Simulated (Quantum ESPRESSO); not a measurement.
# Atoms in PrNiC₂

PrNiC₂ (space group Amm2, No. 38), a = 3.821 Å, b = 4.485 Å and c = 6.002 Å. The picture shows the structure after relaxing cell and atoms with PBEsol with D3(BJ) dispersion in Quantum ESPRESSO.

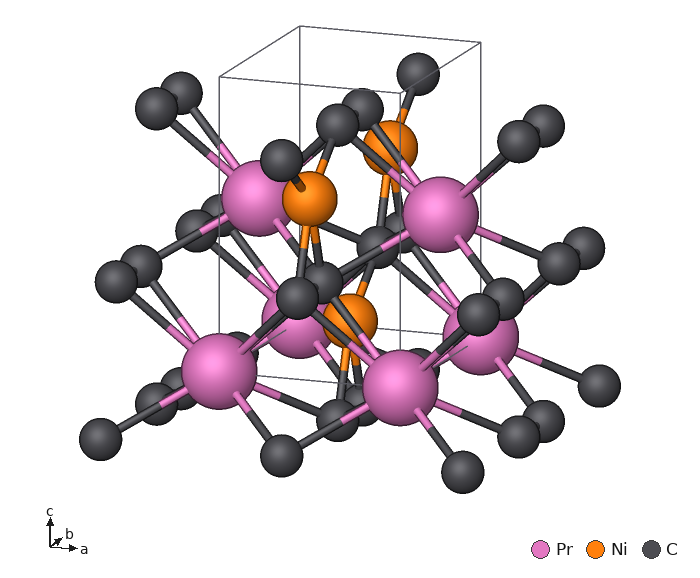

Thin lines mark the conventional cell. Atoms beyond the cell are drawn where they complete the neighbours of those inside.

Around each Pr lie eight C, 2.72–2.74 Å away. Around each Ni lie four C, 1.93–1.98 Å away. Each C is bound to one C, two Ni and four Pr. The bonds link all atoms into one three-dimensional net.

The conventional cell holds 2 formula units in 102.9 Å³, which makes a density of 7.22 g/cm³.

The run (Quantum ESPRESSO's pw.x, cell relaxation, PBEsol+D3(BJ), spin-polarised, PrNiC2, 4 atoms, k-mesh 8×8×8, cutoff 1333.4 eV) took 10 min on 4 MPI ranks of Intel Xeon 6975P-C (Granite Rapids), shared host.

[This study's Quantum ESPRESSO runs used version 7.5.]
